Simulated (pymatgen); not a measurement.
# SmAg₂Ge₂ with part of its Sm replaced by Y

SmAg₂Ge₂ (space group I4/mmm, No. 139), a = 4.242 Å and c = 11.104 Å (computed by DFT). Kinematic patterns for neutrons of 2.41 Å, with 40 % of the Sm atoms replaced at random by Y. Each pattern is scaled to its strongest line.

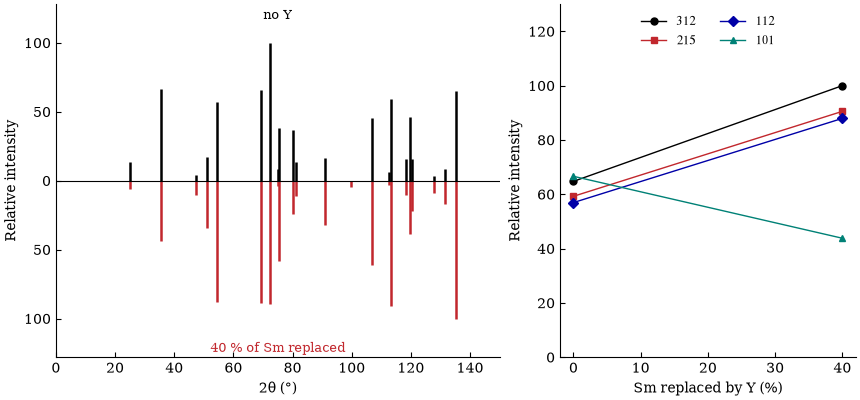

(312) at 135.09° changes most, from 65 % of the strongest line to 100 %. The cell was kept fixed, so the lines stay where they are; in a real solid solution the lattice constants would change too and shift them. The run says nothing on whether this crystal structure is the stable one.

Measured cost of the runs behind these results (pymatgen, neutron powder pattern, SmAg2Ge2): 2 runs, 1.5 s each, on 1 thread of Arm Neoverse V1, shared host.
